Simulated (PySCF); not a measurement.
# PNH₄: single-point calculation

PNH₄, SMILES N=[PH3], computed with B2PLYP/STO-6G, RKS (PySCF 2.14.0).

The geometry comes from this level: GFN2-xTB.

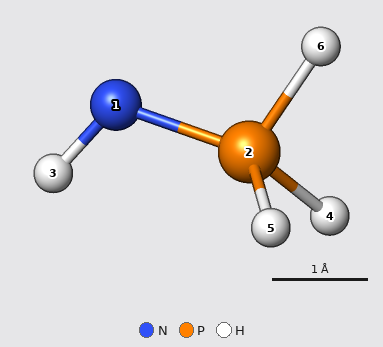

Figure 1. The structure as given in the input (ball-and-stick view, seen at a tilt; atoms are numbered from 1 in the order of the input). Bond lengths as drawn: H–N 1.01 Å, H–P 1.38 to 1.40 Å and N–P 1.54 Å.

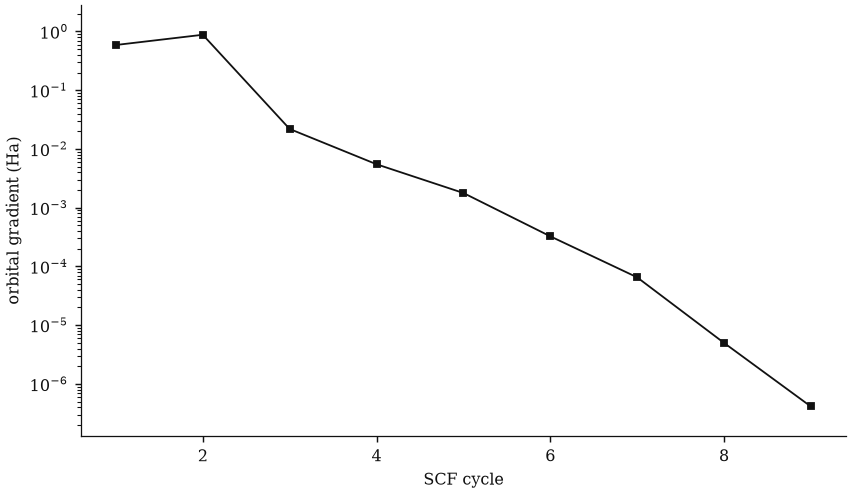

Figure 2. Convergence of the self-consistent field: orbital gradient against the SCF cycle. The residual falls almost steadily, with no more than small rises.

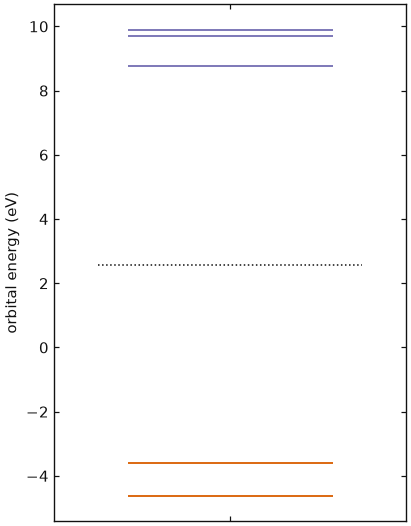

Figure 3. Orbital energies near the frontier; the dotted line parts filled from empty levels, and levels within 0.02 eV of each other stand side by side. Highest filled −3.60 eV, lowest empty 8.75 eV, 12.35 eV apart.

The input and output of the run follow.

The input (calc.py):
```python
# N=[PH3]
from pyscf import gto, dft, mp

system = gto.M(
    atom='''
N        0.614450      -0.712610       0.868100
P       -0.156770       0.225050      -0.081540
H        1.035260      -1.519270       0.433750
H       -1.299680      -0.179570      -0.781270
H        0.465280       0.930830      -1.118320
H       -0.658550       1.255570       0.679280
''',
    basis='sto-6g',
    charge=0,
    max_memory=1860,
    verbose=4,
)

mf = dft.RKS(system)
mf.xc = '0.53*HF + 0.47*B88, 0.73*LYP'
mf.grids.level = 5
mf.conv_tol = 1e-10
mf.kernel()
if not mf.converged:
    mf = mf.newton().run(mf.mo_coeff, mf.mo_occ)

pt = mp.MP2(mf, frozen=6).run()
e_final = mf.e_tot + 0.27 * pt.e_corr
print('PT2 part  %.8f' % (0.27 * pt.e_corr))
print('E(%s) = %.9f' % ('B2PLYP', e_final))
```

Launched with:
```bash
OMP_NUM_THREADS=1 python calc.py
```

The program's output:
```
PySCF version 2.14.0

[INPUT] num. atoms = 6
[INPUT] num. electrons = 26
[INPUT] charge = 0
[INPUT] spin (= nelec alpha-beta = 2S) = 0
[INPUT] symmetry False subgroup None
[INPUT] Mole.unit = angstrom
[INPUT] Symbol           X                Y                Z      unit          X                Y                Z       unit  Magmom
[INPUT]  1 N      0.614450000000  -0.712610000000   0.868100000000 AA    1.161142217239  -1.346637733626   1.640471248735 Bohr   0.0
[INPUT]  2 P     -0.156770000000   0.225050000000  -0.081540000000 AA   -0.296252364548   0.425282864333  -0.154088268197 Bohr   0.0
[INPUT]  3 H      1.035260000000  -1.519270000000   0.433750000000 AA    1.956357867717  -2.871004209268   0.819668706530 Bohr   0.0
[INPUT]  4 H     -1.299680000000  -0.179570000000  -0.781270000000 AA   -2.456039249575  -0.339338120188  -1.476386329339 Bohr   0.0
[INPUT]  5 H      0.465280000000   0.930830000000  -1.118320000000 AA    0.879251771238   1.759013768529  -2.113318519624 Bohr   0.0
[INPUT]  6 H     -0.658550000000   1.255570000000   0.679280000000 AA   -1.244479139332   2.372683430220   1.283653161895 Bohr   0.0

nuclear repulsion = 66.1910095630295
number of shells = 12
number of NR pGTOs = 108
number of NR cGTOs = 18
basis = sto-6g
ecp = {}

******** <class 'pyscf.dft.rks.RKS'> ********
method = RKS
initial guess = minao
damping factor = 0
level_shift factor = 0
DIIS = <class 'pyscf.scf.diis.CDIIS'>
diis_start_cycle = 1
diis_space = 8
diis_damp = 0
SCF conv_tol = 1e-10
SCF conv_tol_grad = None
SCF max_cycles = 50
direct_scf = True
direct_scf_tol = 1e-13
XC library pyscf.dft.libxc version 7.0.0
    S. Lehtola, C. Steigemann, M. J.T. Oliveira, and M. A.L. Marques.,  SoftwareX 7, 1–5 (2018)
XC functionals = 0.53*HF + 0.47*B88, 0.73*LYP
    A. D. Becke.,  Phys. Rev. A 38, 3098 (1988)
    C. Lee, W. Yang, and R. G. Parr.,  Phys. Rev. B 37, 785 (1988)
    B. Miehlich, A. Savin, H. Stoll, and H. Preuss.,  Chem. Phys. Lett. 157, 200 (1989)
radial grids:
    Treutler-Ahlrichs [JCP 102, 346 (1995); DOI:10.1063/1.469408] (M4) radial grids

becke partition: Becke, JCP 88, 2547 (1988); DOI:10.1063/1.454033
pruning grids: <function nwchem_prune>
grids dens level: 5
symmetrized grids: False
atomic radii adjust function: <function treutler_atomic_radii_adjust>
small_rho_cutoff = 0
Set gradient conv threshold to 1e-05
Initial guess from minao.
tot grids = 179864
init E= -396.908642656516
  HOMO = -0.24597118790356  LUMO = 0.229106541634221  gap/eV = 12.92752
cycle= 1 E= -396.512117658122  delta_E= 0.397  |g|= 0.589  |ddm|= 2.89
  HOMO = 0.0231050147434257  LUMO = 0.299784537955051  gap/eV = 7.52883
cycle= 2 E= -396.405857569242  delta_E= 0.106  |g|= 0.879  |ddm|= 2.49
  HOMO = -0.11938904580421  LUMO = 0.319863267774698  gap/eV = 11.95266
cycle= 3 E= -396.647058432501  delta_E= -0.241  |g|= 0.0219  |ddm|= 1.51
  HOMO = -0.131528928881401  LUMO = 0.321369958586619  gap/eV = 12.32401
cycle= 4 E= -396.647378889149  delta_E= -0.00032  |g|= 0.00549  |ddm|= 0.0624
  HOMO = -0.133055438652423  LUMO = 0.32120064147029  gap/eV = 12.36094
cycle= 5 E= -396.647404014486  delta_E= -2.51e-05  |g|= 0.00178  |ddm|= 0.022
  HOMO = -0.132401687466578  LUMO = 0.321657046826525  gap/eV = 12.35557
cycle= 6 E= -396.647406107011  delta_E= -2.09e-06  |g|= 0.000326  |ddm|= 0.00579
  HOMO = -0.132384705913174  LUMO = 0.321612348334794  gap/eV = 12.35389
cycle= 7 E= -396.647406220914  delta_E= -1.14e-07  |g|= 6.53e-05  |ddm|= 0.00202
  HOMO = -0.132408913001243  LUMO = 0.321622004338584  gap/eV = 12.35481
cycle= 8 E= -396.647406223282  delta_E= -2.37e-09  |g|= 5e-06  |ddm|= 0.000194
  HOMO = -0.132409524702896  LUMO = 0.321621929651458  gap/eV = 12.35483
cycle= 9 E= -396.647406223306  delta_E= -2.43e-11  |g|= 4.13e-07  |ddm|= 2.62e-05
  HOMO = -0.132409445961516  LUMO = 0.321621994341384  gap/eV = 12.35482
Extra cycle  E= -396.647406223306  delta_E= 5.68e-13  |g|= 1.05e-07  |ddm|= 1.44e-06
converged SCF energy = -396.647406223306

******** <class 'pyscf.mp.mp2.RMP2'> ********
nocc = 7, nmo = 12
frozen orbitals 6
E(RMP2) = -396.776642283197  E_corr = -0.129236059891497
E(SCS-RMP2) = -396.786158563299  E_corr = -0.138752339993433
E_corr(same-spin) = -0.0188433829342656
E_corr(oppo-spin) = -0.110392676957232
PT2 part  -0.03489374
E(B2PLYP) = -396.682299959
```

Summary:

| quantity | value |
| --- | --- |
| outcome | converged |
| total energy | −396.682300 hartree |
| SCF energy | −396.647406 hartree |
| basis functions | 18 |
| HOMO | −3.60 eV |
| LUMO | 8.75 eV |
| dipole moment | 3.42 D |
| hardware | 1 thread of Arm Neoverse V1, 24 GiB of memory available, shared host |
| wall time | 3.6 s |
| peak memory | 0.19 GiB |
